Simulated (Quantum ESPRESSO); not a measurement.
# SrAlSi(001): what the surface adds to the bands

A film of SrAlSi (space group P6̄m2) with (001) faces that both end in Al and Si, which leaves the slab with another make-up than the crystal, 7 atomic planes thick (a = 4.250 Å in the plane). Dots are coloured by the share of each state in the outer layers of the two faces and the vacuum beyond; lines join the levels by number. Calculated in Quantum ESPRESSO with the PBEsol functional (a plane-wave cutoff of 544 eV and 12 × 12 × 1 k-points). Zero is the Fermi level.

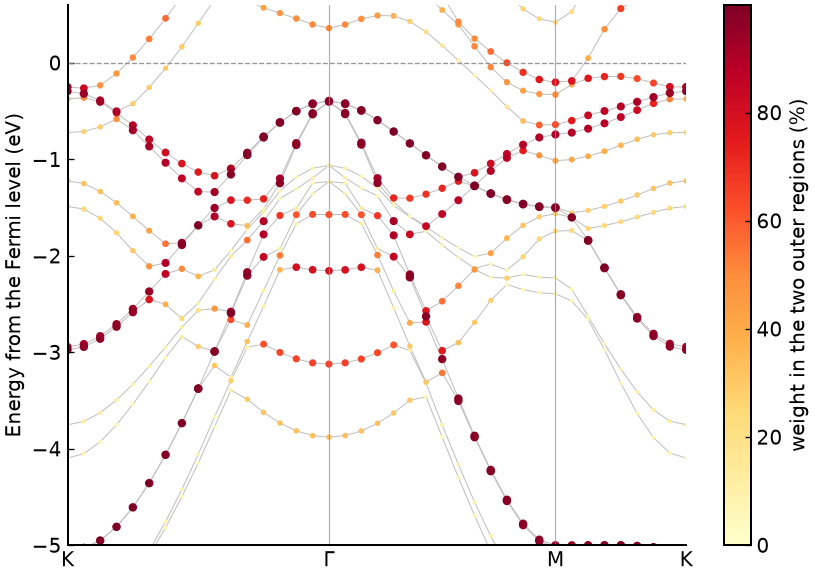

Of the levels at the labelled points, these lie mostly in the outer regions and hardly in the middle one:

```
point  energy (eV)  weight in the two outer regions (%)  weight in the middle region (%)
    M        −1.50                                   99                                0
    Γ        −0.40                                   98                                1
    K        −2.98                                   96                                2
```

A surface state looks like this in a slab calculation. With only 7 planes, though, a film level with a node in the middle can look much the same. For comparison, half of all levels shown have more than 50 % of their weight in the outer regions and more than 19 % in the middle one. In a film of 7 planes other surface states can reach the middle too and so miss this list.

Bulk bands come out as bundles of lines, one for each standing wave across the film, where a thick crystal would show a filled area. Whether SrAlSi takes this crystal structure at room conditions isn't tested here. Spin–orbit coupling is left out.

Measured cost of this study's runs, whether or not they are used above (Quantum ESPRESSO's pw.x, PBEsol, Sr3Al4Si4, 11 atoms, cutoff 544.2 eV), all on 8 MPI ranks of Arm Neoverse V2, shared host:

| run | k-mesh | wall time |
| --- | --- | --- |
| SCF | 12×12×1 | 70 s |
| bands at fixed density | – | 60 s |

Each time is that of one step. Some steps read the files of earlier runs, which need not all be listed here.

[This study's Quantum ESPRESSO runs used version 7.5.]
